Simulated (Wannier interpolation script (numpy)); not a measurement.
# Spin Hall conductivity of TiPd

TiPd (space group Pm3̄m, No. 221), with a = 3.180 Å. Bands with spin–orbit coupling from PBE in the unnamed code were turned into Wannier functions on 4 × 4 × 4 k-points and interpolated to 80 × 80 × 80 for the sum, with Fermi occupations at 300 K. The component σ^z_xy gives the flow along x of spin along z when the field points along y; the unit is (ħ/e) S/cm, and numbers given in ħ/2e are twice as large. In this cubic crystal one number holds for every such set of perpendicular axes, up to the sign.

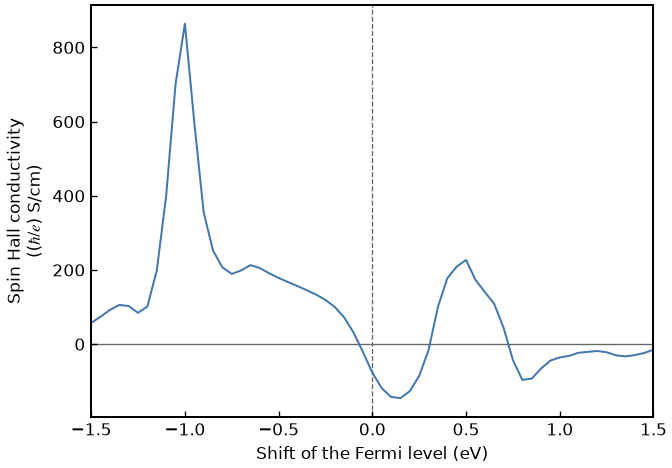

The spin Hall conductivity of the neutral crystal, at zero shift, is −77 (ħ/e) S/cm. A shift by up to 0.1 eV either way takes it anywhere between −142 and 31 (ħ/e) S/cm. The sign changes at about −0.05, +0.30 and +0.75 eV. The curve lies farthest from zero at −1.00 eV, with 864 (ħ/e) S/cm. Other potentials or Wannier functions can move such values by a tenth or more. Small kinks in the curve can come from the finite mesh. The shift moves the filling alone; the bands stay those of the pure crystal. This is the intrinsic part alone; skew scattering and side jump are left out. Whether TiPd has this structure at room temperature isn't tested here.

Values given without a source come from calculations.

The run (Wannier interpolation script, sums over meshes up to 80×80×80, PBE, spin-orbit, TiPd, 2 atoms, k-mesh 4×4×4, cutoff 910 eV) took 67 s on 2 threads of Arm Neoverse V1, shared host. The earlier runs whose files it reads are not counted.
